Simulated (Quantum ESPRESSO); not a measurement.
**How biaxial strain moves the moments of CrB2**

Aim: follow moments and order energies of CrB2 with biaxial strain.

Main program and level: Quantum ESPRESSO 7.5; PBE; plane waves with GBRV 1.5 PBE potentials, no spin-orbit coupling.

## Step 1: The starting structure

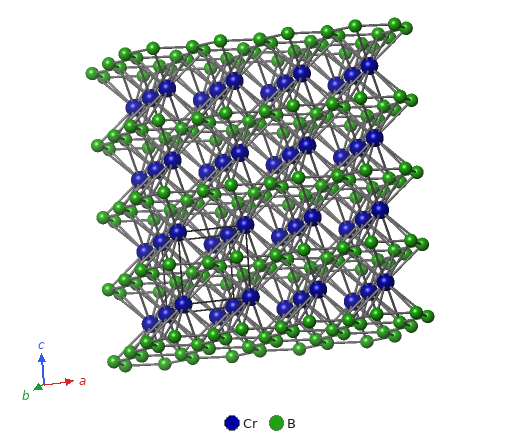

The cell as given, from a free direction (chromium blue, boron green). 3×2×3 cells are drawn. Some periodic images of atoms are drawn too.

Structure file:

```cif
data_structure
_symmetry_space_group_name_H-M 'P 1'
_symmetry_Int_Tables_number 1
_cell_length_a 2.9700
_cell_length_b 2.9700
_cell_length_c 3.0700
_cell_angle_alpha 90.000
_cell_angle_beta 90.000
_cell_angle_gamma 120.000
_cell_volume 23.45
loop_
_atom_site_label
_atom_site_type_symbol
_atom_site_fract_x
_atom_site_fract_y
_atom_site_fract_z
_atom_site_occupancy
Cr1 Cr 0.00000 0.00000 0.00000 1
B2 B 0.33333 0.66667 0.50000 1
B3 B 0.66667 0.33333 0.50000 1
```

The cell comes from the Crystallography Open Database.

## Step 2: Biaxial 0.94, ferro +

Lengths in the Cartesian xy plane scale by the factor; z is kept. Atoms keep their fractional places. Seeded atoms are those given a starting moment.

ASE passes magmoms on as starting_magnetization. pw.x reads values of 1 or more as Bohr magnetons; where all are smaller, it reads them as fractions of the valence charge.

The input, pw.py:

```python
from ase import Atoms
from ase.calculators.espresso import Espresso, EspressoProfile

atoms = Atoms(['Cr', 'B', 'B'],
    cell=[[2.7918, 0.0, 0.0],
         [-1.3959, 2.41776972, 0.0],
         [0.0, 0.0, 3.07]],
    scaled_positions=[[0.0, 0.0, 0.0],
         [0.33333333, 0.66666667, 0.5],
         [0.66666667, 0.33333333, 0.5]],
    pbc=True,
    magmoms=[2.5, 0.0, 0.0])
input_data = {
    'control': {'calculation': 'scf', 'prefix': 'pwscf', 'outdir': './tmp', 'disk_io': 'nowf', 'tprnfor': True, 'tstress': True},
    'system': {'ecutwfc': 40.0, 'ecutrho': 280.0, 'nbnd': 18, 'occupations': 'smearing', 'smearing': 'fd', 'degauss': 0.00734986, 'nspin': 2},
    'electrons': {'conv_thr': 6e-09, 'electron_maxstep': 150, 'mixing_beta': 0.3},
}
atoms.calc = Espresso(
    profile=EspressoProfile(command='mpirun -n 2 pw.x -nk 2', pseudo_dir='pseudo'),
    pseudopotentials={'Cr': 'cr_pbe_v1.5.uspp.F.UPF', 'B': 'b_pbe_v1.4.uspp.F.UPF'},
    input_data=input_data,
    kpts=(10, 10, 10),
    koffset=(0, 0, 0))
energy = atoms.get_potential_energy(force_consistent=True)
print(f'free energy: {energy:.6f} eV')
print('site moments (muB):', atoms.get_magnetic_moments().round(3))
```

The run is started by

```
> OMP_NUM_THREADS=1 python3 pw.py > pw.log
```

The program printed:

```text
free energy: -2562.375562 eV
site moments (muB): [ 0.639 -0.001 -0.001]

--- espresso.pwo ---
Program PWSCF v.7.5 starts

Warning: card &CELL ignored
Warning: card &FCP ignored
Warning: card &RISM ignored

     Message from routine setup:
     using ibrav=0 with symmetry is DISCOURAGED, use correct ibrav instead

     K-points division:     npool     =       2
     Subspace diagonalization in iterative solution of the eigenvalue problem:

     bravais-lattice index     =            0
     lattice parameter (alat)  =       5.2757  a.u.
     unit-cell volume          =     139.8409 (a.u.)^3
     number of atoms/cell      =            3
     number of atomic types    =            2
     number of electrons       =        20.00
     number of Kohn-Sham states=           18
     kinetic-energy cutoff     =      40.0000  Ry
     charge density cutoff     =     280.0000  Ry
     scf convergence threshold =      6.0E-09
     mixing beta               =       0.3000
     number of iterations used =            8  plain     mixing
     Exchange-correlation=  SLA  PW   PBX  PBC
                           (   1   4   3   4   0   0   0)

     celldm(1)=   5.275737  celldm(2)=   0.000000  celldm(3)=   0.000000
     celldm(4)=   0.000000  celldm(5)=   0.000000  celldm(6)=   0.000000

     crystal axes: (cart. coord. in units of alat)
               a(1) = (   1.000000   0.000000   0.000000 )
               a(2) = (  -0.500000   0.866025   0.000000 )
               a(3) = (   0.000000   0.000000   1.099649 )

     reciprocal axes: (cart. coord. in units 2 pi/alat)
               b(1) = (  1.000000  0.577350 -0.000000 )
               b(2) = (  0.000000  1.154701  0.000000 )
               b(3) = (  0.000000 -0.000000  0.909381 )

     PseudoPot. # 1 for Cr read from file:
     cr_pbe_v1.5.uspp.F.UPF
     Pseudo is Ultrasoft + core correction, Zval = 14.0

     PseudoPot. # 2 for B  read from file:
     b_pbe_v1.4.uspp.F.UPF
     Pseudo is Ultrasoft + core correction, Zval =  3.0

     atomic species   valence    mass     pseudopotential
     Cr               14.00    51.99610     Cr( 1.00)
     B                 3.00    10.81000     B ( 1.00)

     Starting magnetic structure
     atomic species   magnetization
     Cr              0.179
     B               0.000

     24 Sym. Ops., with inversion, found

   Cartesian axes

     site n.     atom                  positions (alat units)
         1        Cr     tau(   1) = (   0.0000000   0.0000000   0.0000000  )
         2        B      tau(   2) = (  -0.0000000   0.5773503   0.5498245  )
         3        B      tau(   3) = (   0.5000000   0.2886751   0.5498245  )

     number of k points=    84  Fermi-Dirac smearing, width (Ry)=  0.0073
                       cart. coord. in units 2pi/alat
        k(    1) = (   0.0000000   0.0000000   0.0000000), wk =   0.0010000
        k(    2) = (   0.0000000   0.0000000   0.0909381), wk =   0.0020000
        k(    3) = (   0.0000000   0.0000000   0.1818762), wk =   0.0020000
        k(    4) = (   0.0000000   0.0000000   0.2728143), wk =   0.0020000
        k(    5) = (   0.0000000   0.0000000   0.3637524), wk =   0.0020000
        [... 79 further k-points ...]

     Dense  grid:    11029 G-vectors     FFT dimensions: (  30,  30,  32)

     Smooth grid:     4799 G-vectors     FFT dimensions: (  24,  24,  24)

     Check: negative core charge=   -0.000006
     Generating pointlists ...
     new r_m :   0.3289 (alat units)  1.7351 (a.u.) for type    1
     new r_m :   0.2382 (alat units)  1.2565 (a.u.) for type    2

     Initial potential from superposition of free atoms

     starting charge      18.9994, renormalised to      20.0000

     negative rho (up, down):  9.490E-04 6.556E-04
     Starting wfcs are   18 randomized atomic wfcs

     Self-consistent Calculation

     iteration #  1     ecut=    40.00 Ry     beta= 0.30
     Davidson diagonalization with overlap
     ethr =  1.00E-02,  avg # of iterations =  4.3

     negative rho (up, down):  1.064E-03 9.681E-04

     total energy              =    -187.29030202 Ry
     estimated scf accuracy    <       3.89787759 Ry

     total magnetization       =     0.68 Bohr mag/cell
     absolute magnetization    =     0.75 Bohr mag/cell

     iteration #  2     ecut=    40.00 Ry     beta= 0.30
     Davidson diagonalization with overlap
     ethr =  1.00E-02,  avg # of iterations =  2.2

     negative rho (up, down):  7.830E-04 9.660E-04

     total energy              =    -188.10297440 Ry
     estimated scf accuracy    <       1.24297666 Ry

     total magnetization       =     1.46 Bohr mag/cell
     absolute magnetization    =     1.71 Bohr mag/cell

     [... further iterations left out ...]

     iteration # 15     ecut=    40.00 Ry     beta= 0.30
     Davidson diagonalization with overlap
     ethr =  6.08E-10,  avg # of iterations =  1.5

     negative rho (up, down):  5.209E-04 1.063E-03

     total energy              =    -188.33114661 Ry
     estimated scf accuracy    <          7.7E-09 Ry

     total magnetization       =     0.71 Bohr mag/cell
     absolute magnetization    =     0.72 Bohr mag/cell

     iteration # 16     ecut=    40.00 Ry     beta= 0.30
     Davidson diagonalization with overlap
     ethr =  3.83E-11,  avg # of iterations =  1.3

     negative rho (up, down):  5.209E-04 1.063E-03

     Magnetic moment per site  (integrated on atomic sphere of radius R)
     atom   1 (R=0.329)  charge= 11.7150  magn=  0.6391
     atom   2 (R=0.238)  charge=  1.2483  magn= -0.0006
     atom   3 (R=0.238)  charge=  1.2483  magn= -0.0006

     End of self-consistent calculation

     Number of k-points >= 100: set verbosity='high' to print the bands.

     the Fermi energy is    18.9125 ev

!    total energy              =    -188.33114662 Ry
     estimated scf accuracy    <          8.1E-10 Ry
     smearing contrib. (-TS)   =      -0.00401681 Ry
     internal energy E=F+TS    =    -188.32712981 Ry

     The total energy is F=E-TS. E is the sum of the following terms:
     one-electron contribution =     -60.65066149 Ry
     hartree contribution      =      43.25859184 Ry
     xc contribution           =     -28.87164716 Ry
     ewald contribution        =    -142.06341301 Ry

     total magnetization       =     0.71 Bohr mag/cell
     absolute magnetization    =     0.72 Bohr mag/cell

     convergence has been achieved in  16 iterations

     negative rho (up, down):  5.209E-04 1.063E-03

     Forces acting on atoms (cartesian axes, Ry/au):

     atom    1 type  1   force =    -0.00000000   -0.00000000   -0.00000000
     atom    2 type  2   force =     0.00000000    0.00000000    0.00000000
     atom    3 type  2   force =     0.00000000   -0.00000000    0.00000000

     Total force =     0.000000     Total SCF correction =     0.000000

     Computing stress (Cartesian axis) and pressure

     negative rho (up, down):  5.209E-04 1.063E-03
          total   stress  (Ry/bohr**3)                   (kbar)     P=      374.22
   0.00346334  -0.00000000  -0.00000000          509.48       -0.00       -0.00
  -0.00000000   0.00346334   0.00000000           -0.00      509.48        0.00
  -0.00000000   0.00000000   0.00070500           -0.00        0.00      103.71

=------------------------------------------------------------------------------=
   JOB DONE.
=------------------------------------------------------------------------------=
```

Run time: 31 s. Hardware: 2 MPI ranks of AMD EPYC 7R43, shared host; peak memory 0.27 GiB.

Spin moment in the atom's sphere by atom:

| atom | spin moment in the atom's sphere (μB) |
| --- | --- |
| Cr1 | 0.639 |
| B2 | -0.001 |
| B3 | -0.001 |

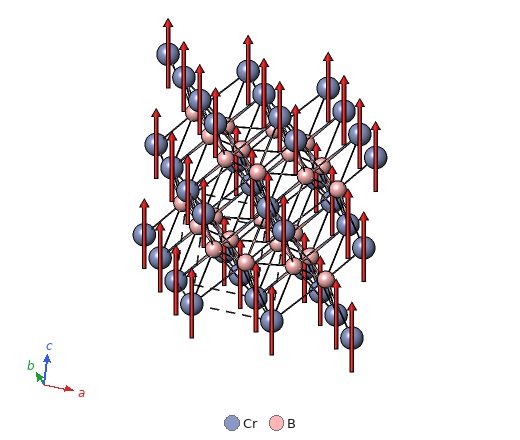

Spin moment in the atom's sphere as arrows, the longest 0.639 μB. Up and down stand for the sign. Arrows give size and sign along the axis of quantisation, drawn up and down the page. 2×3×2 cells are drawn. Some periodic images of atoms are drawn too.

Read from the output:

```yaml
smearing_term_ts: 0.05465 eV
pressure: 37.42 GPa
magnetization: 0.708 μB
absolute_magnetization: 0.72 μB
final_state: ferromagnetic
```

## Step 3: Biaxial 0.94, no spin polarisation

Edit pw.py of step 2 so:

```diff
@@ -10,7 +10,6 @@
          [0.66666667, 0.33333333, 0.5]],
-    pbc=True,
-    magmoms=[2.5, 0.0, 0.0])
+    pbc=True)
 input_data = {
     'control': {'calculation': 'scf', 'prefix': 'pwscf', 'outdir': './tmp', 'disk_io': 'nowf', 'tprnfor': True, 'tstress': True},
-    'system': {'ecutwfc': 40.0, 'ecutrho': 280.0, 'nbnd': 18, 'occupations': 'smearing', 'smearing': 'fd', 'degauss': 0.00734986, 'nspin': 2},
+    'system': {'ecutwfc': 40.0, 'ecutrho': 280.0, 'nbnd': 17, 'occupations': 'smearing', 'smearing': 'fd', 'degauss': 0.00734986},
     'electrons': {'conv_thr': 6e-09, 'electron_maxstep': 150, 'mixing_beta': 0.3},
@@ -25,2 +24 @@
 print(f'free energy: {energy:.6f} eV')
-print('site moments (muB):', atoms.get_magnetic_moments().round(3))
```

The input, espresso.pwi:

```
&CONTROL
   calculation      = 'scf'
   tstress          = .true.
   tprnfor          = .true.
   outdir           = './tmp'
   prefix           = 'pwscf'
   disk_io          = 'nowf'
   pseudo_dir       = 'pseudo'
/
&SYSTEM
   nbnd             = 17
   ecutwfc          = 40.0
   ecutrho          = 280.0
   occupations      = 'smearing'
   degauss          = 0.00734986
   smearing         = 'fd'
   ntyp             = 2
   nat              = 3
   ibrav            = 0
/
&ELECTRONS
   electron_maxstep = 150
   conv_thr         = 6e-09
   mixing_beta      = 0.3
/
&IONS
/
&CELL
/
&FCP
/
&RISM
/
ATOMIC_SPECIES
Cr 51.9961 cr_pbe_v1.5.uspp.F.UPF
B 10.81 b_pbe_v1.4.uspp.F.UPF

K_POINTS automatic
10 10 10  0 0 0

CELL_PARAMETERS angstrom
2.79180000000000 0.00000000000000 0.00000000000000
-1.39590000000000 2.41776972000000 0.00000000000000
0.00000000000000 0.00000000000000 3.07000000000000

ATOMIC_POSITIONS angstrom
Cr 0.0000000000 0.0000000000 0.0000000000  
B -0.0000000140 1.6118464881 1.5350000000  
B 1.3959000140 0.8059232319 1.5350000000
```

The run is started by

```
> OMP_NUM_THREADS=1 python3 pw.py > pw.log
```

The program printed:

```text
     [... lines left out ...]
free energy: -2562.357150 eV
--- espresso.pwo ---
Program PWSCF v.7.5 starts
     [... lines left out ...]
     number of atoms/cell      =            3
     [... lines left out ...]
     number of electrons       =        20.00
     number of Kohn-Sham states=           17
     kinetic-energy cutoff     =      40.0000  Ry
     charge density cutoff     =     280.0000  Ry
     scf convergence threshold =      6.0E-09
     [... lines left out ...]
     24 Sym. Ops., with inversion, found
     [... lines left out ...]
     number of k points=    84  Fermi-Dirac smearing, width (Ry)=  0.0073
     [... lines left out ...]
     iteration # 12     ecut=    40.00 Ry     beta= 0.30
     [... lines left out ...]
     the Fermi energy is    18.9484 ev
!    total energy              =    -188.32979331 Ry
     estimated scf accuracy    <          1.0E-09 Ry
     smearing contrib. (-TS)   =      -0.00506137 Ry
     [... lines left out ...]
     convergence has been achieved in  12 iterations
     [... lines left out ...]
     Total force =     0.000000     Total SCF correction =     0.000000
     [... lines left out ...]
          total   stress  (Ry/bohr**3)                   (kbar)     P=      355.72
     [... lines left out ...]
```

Run time: 16 s. Hardware: 2 MPI ranks; peak memory 0.24 GiB; 30 s of CPU time.

This step gave:

* smearing term TS: 0.06886 eV
* pressure: 35.57 GPa
* final state: non-magnetic (no spin polarisation)

## Step 4: Biaxial 1.06, ferro +

The input, pw.py:

```python
from ase import Atoms
from ase.calculators.espresso import Espresso, EspressoProfile

atoms = Atoms(['Cr', 'B', 'B'],
    cell=[[3.1482, 0.0, 0.0],
         [-1.5741, 2.72642118, 0.0],
         [0.0, 0.0, 3.07]],
    scaled_positions=[[0.0, 0.0, 0.0],
         [0.33333333, 0.66666667, 0.5],
         [0.66666667, 0.33333333, 0.5]],
    pbc=True,
    magmoms=[2.5, 0.0, 0.0])
input_data = {
    'control': {'calculation': 'scf', 'prefix': 'pwscf', 'outdir': './tmp', 'disk_io': 'nowf', 'tprnfor': True, 'tstress': True},
    'system': {'ecutwfc': 40.0, 'ecutrho': 280.0, 'nbnd': 18, 'occupations': 'smearing', 'smearing': 'fd', 'degauss': 0.00734986, 'nspin': 2},
    'electrons': {'conv_thr': 6e-09, 'electron_maxstep': 150, 'mixing_beta': 0.3},
}
atoms.calc = Espresso(
    profile=EspressoProfile(command='mpirun -n 2 pw.x -nk 2', pseudo_dir='pseudo'),
    pseudopotentials={'Cr': 'cr_pbe_v1.5.uspp.F.UPF', 'B': 'b_pbe_v1.4.uspp.F.UPF'},
    input_data=input_data,
    kpts=(10, 10, 10),
    koffset=(0, 0, 0))
energy = atoms.get_potential_energy(force_consistent=True)
print(f'free energy: {energy:.6f} eV')
print('site moments (muB):', atoms.get_magnetic_moments().round(3))
```

The run is started by

```
> OMP_NUM_THREADS=1 python3 pw.py > pw.log
```

The program printed:

```text
     [... lines left out ...]
free energy: -2562.387505 eV
site moments (muB): [ 1.78  -0.037 -0.037]
--- espresso.pwo ---
Program PWSCF v.7.5 starts
     [... lines left out ...]
     number of atoms/cell      =            3
     [... lines left out ...]
     number of electrons       =        20.00
     number of Kohn-Sham states=           18
     kinetic-energy cutoff     =      40.0000  Ry
     charge density cutoff     =     280.0000  Ry
     scf convergence threshold =      6.0E-09
     [... lines left out ...]
     24 Sym. Ops., with inversion, found
     [... lines left out ...]
     number of k points=    84  Fermi-Dirac smearing, width (Ry)=  0.0073
     [... lines left out ...]
     iteration # 13     ecut=    40.00 Ry     beta= 0.30
     [... lines left out ...]
     Magnetic moment per site  (integrated on atomic sphere of radius R)
     atom   1 (R=0.312)  charge= 11.9094  magn=  1.7803
     atom   2 (R=0.238)  charge=  1.4208  magn= -0.0368
     atom   3 (R=0.238)  charge=  1.4208  magn= -0.0368
     [... lines left out ...]
     the Fermi energy is    14.3173 ev
!    total energy              =    -188.33202436 Ry
     estimated scf accuracy    <          2.3E-09 Ry
     smearing contrib. (-TS)   =      -0.00464671 Ry
     [... lines left out ...]
     total magnetization       =     1.81 Bohr mag/cell
     absolute magnetization    =     2.05 Bohr mag/cell
     convergence has been achieved in  13 iterations
     [... lines left out ...]
     Total force =     0.000000     Total SCF correction =     0.000000
     [... lines left out ...]
          total   stress  (Ry/bohr**3)                   (kbar)     P=     -268.34
     [... lines left out ...]
```

Wall time 36 s (2 MPI ranks); peak memory 0.29 GiB; 69 s of CPU time.

Numbers from this step:

* smearing term TS: 0.06322 eV
* pressure: -26.83 GPa
* magnetization: 1.809 μB
* absolute magnetization: 2.052 μB
* final state: ferromagnetic
* largest moment: 1.780 μB

## Step 5: All points

The runs not shown differ from these in the moved quantity alone.

States, by row:

| biaxial | ferro + | no spin polarisation |
| --- | --- | --- |
| 0.94 | ferromagnetic | non-magnetic |
| 0.96 | ferromagnetic | non-magnetic |
| 0.98 | ferromagnetic | non-magnetic |
| 1 | ferromagnetic | non-magnetic |
| 1.02 | ferromagnetic | non-magnetic |
| 1.04 | ferromagnetic | non-magnetic |
| 1.06 | ferromagnetic | non-magnetic |

Largest site moment, ferro + against biaxial:

| biaxial (factor) | largest site moment, ferro + (μB) |
| --- | --- |
| 0.9400 | 0.639 |
| 0.9600 | 0.805 |
| 0.9800 | 1.01 |
| 1.0000 | 1.22 |
| 1.0200 | 1.47 |
| 1.0400 | 1.67 |
| 1.0600 | 1.78 |

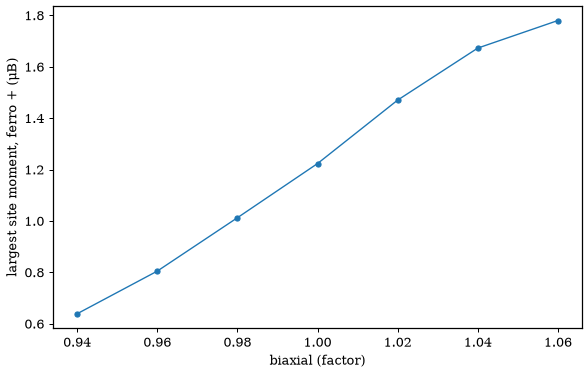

Largest site moment, ferro +, plotted against biaxial.

Energy less that of the parallel start, no spin polarisation against biaxial:

| biaxial (factor) | energy less that of the parallel start, no spin polarisation (meV a seeded atom) |
| --- | --- |
| 0.9400 | 18.4 |
| 0.9600 | 33.9 |
| 0.9800 | 51.4 |
| 1.0000 | 70.6 |
| 1.0200 | 93.0 |
| 1.0400 | 121 |
| 1.0600 | 152 |

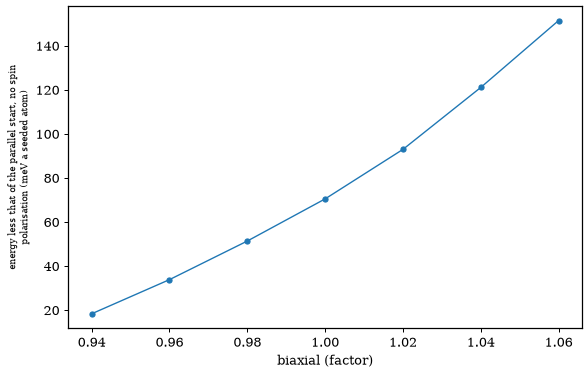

Energy less that of the parallel start, no spin polarisation, plotted against biaxial.

Energy over the lowest against biaxial; values in meV an atom:

| biaxial (factor) | ferro + | no spin polarisation |
| --- | --- | --- |
| 0.9400 | 121 | 127 |
| 0.9600 | 46.5 | 57.8 |
| 0.9800 | 7.92 | 25.1 |
| 1.0000 | 0 | 23.5 |
| 1.0200 | 17.9 | 48.9 |
| 1.0400 | 57.4 | 97.7 |
| 1.0600 | 117 | 167 |

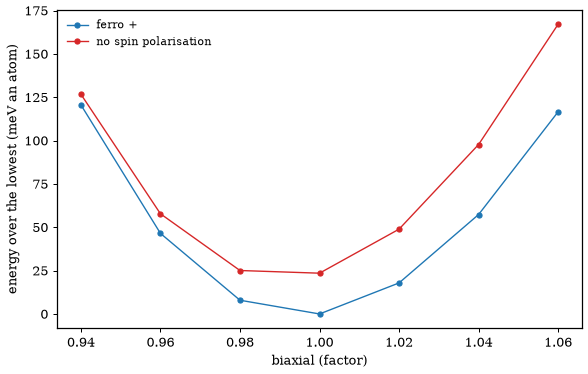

Energy over the lowest, plotted against biaxial.

## Step 6: Summary of results

```json
{
 "moment, parallel start": "0.639 to 1.78 μB",
 "states met from these starts": "ferromagnetic"
}
```

What this shows: The moment of the parallel start goes from 0.639 μB at 0.94 to 1.78 μB at 1.06. The net moment of the cell goes from 0.708 to 1.81 μB. The radius of the spheres follows the nearest distance, so part of the change of the site moments is the spheres'. Only a parallel start was run beside the spinless one, so opposed or spiral orders, which may lie lower, are not probed. Energies are free energies at an electronic temperature of 1160 K, which lowers moments and differences where the moments are itinerant.

[Logs and program files are shortened in this print: banners, set-up blocks, solver, clock and traceback lines can be left out without a mark of their own.]

[Logs are printed without paths, hosts, clocks, repeated set-up lines and the standing remarks that a program may print on its own settings, such as how far it seeks lower states.]

[Hosts, paths, dates, database ids (printed as entryN), source tags and the programs' standing remarks are cut or masked in the printed files.]

[Where a cell is said to come from a database of computed structures, the database is the Materials Project.]
